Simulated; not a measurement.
**Single-point calculation, with input and output: CH4LiMgN**

System: CH4LiMgN.
Method: RKS PBE-D4/def2-TZVPP.

The geometry comes from this level: PBE0-D4/def2-TZVP.

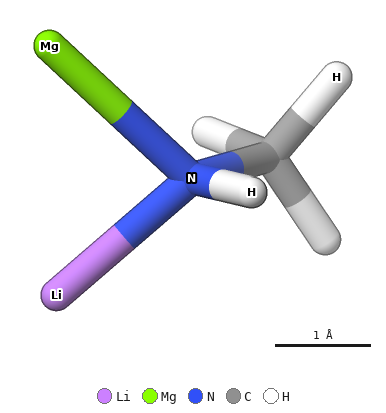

*The structure as given in the input (stick view, seen at a tilt). Sticks mark near contacts.*

## Input file
```yaml
crystal:
  periodic: [false, false, false]
  atoms:
    - {symbol: Li, position_ang: [-0.195029, -2.135130, -0.458581]}
    - {symbol: Mg, position_ang: [0.963483, -1.235456, 1.799541]}
    - {symbol: N, position_ang: [0.458240, -0.407872, -0.085852]}
    - {symbol: C, position_ang: [-0.435325, 0.750433, -0.159051]}
    - {symbol: H, position_ang: [1.311498, -0.186286, -0.598017]}
    - {symbol: H, position_ang: [-0.803449, 0.962148, -1.172030]}
    - {symbol: H, position_ang: [-1.320863, 0.574320, 0.463451]}
    - {symbol: H, position_ang: [0.021446, 1.677833, 0.210528]}
basis:
  gaussian: {orbitals: def2-TZVPP}
hamiltonian: {xc: pbe, dispersion: d4}
```

Machine: 2 threads of Arm Neoverse V2, 23 GiB of memory available, shared host.

Command:
```bash
dft run in.yaml --threads 2 --pin off --events-out ev --progress --plain --max-ram 4352MiB
```

## Output
```
Functional definition: PBE
  name "PBE"
  cite "Perdew, Burke & Ernzerhof, Phys. Rev. Lett. 77, 3865 (1996) doi:10.1103/PhysRevLett.77.3865"
  parent pbe
  parameter kappa = 0.804
  parameter beta = 0.06672455060314922
  exchange = pbe_x(kappa = kappa, mu = beta*pi^2/3)
  correlation = pbe_c(beta = beta)
1004 factors; their error is unknown
mean field evaluation 1: about -8218.1940 eV, gradient 8.6e1 eV
mean field evaluation 2: about -8026.9792 eV, gradient 2.0e2 eV
mean field evaluation 4: about -8232.8407 eV, gradient 3.0e1 eV
mean field evaluation 8: about -8235.1136 eV, gradient 4.5e-1 eV
mean field evaluation 16: about -8235.0915 eV, gradient 2.6e-4 eV
mean field -8235.09147808 eV, -302.6340298739 hartree, gradient 6.9e-5 eV, S^2 0.000000; 0 other end points of the search recorded, 0 dependent functions left out
reference -8235.09152982 eV, -302.6340317753 hartree; 16, 16 occupied and 153, 153 virtual orbitals, 1004 factors
Total energy: -8235.22527079 eV, -302.6389466652 hartree
```

## Results in brief

```json
{"quantity": "outcome", "value": "converged"}
{"quantity": "total energy", "value": "−8235.2253 eV"}
{"quantity": "mean-field energy", "value": "−8235.0915 eV"}
{"quantity": "dispersion energy", "value": "−0.1337 eV"}
{"quantity": "SCF solution under orbital rotations", "value": "stable"}
{"quantity": "wall time", "value": "1.7 s (CPU time 3.2 s)"}
{"quantity": "peak memory", "value": "0.18 GiB"}
```
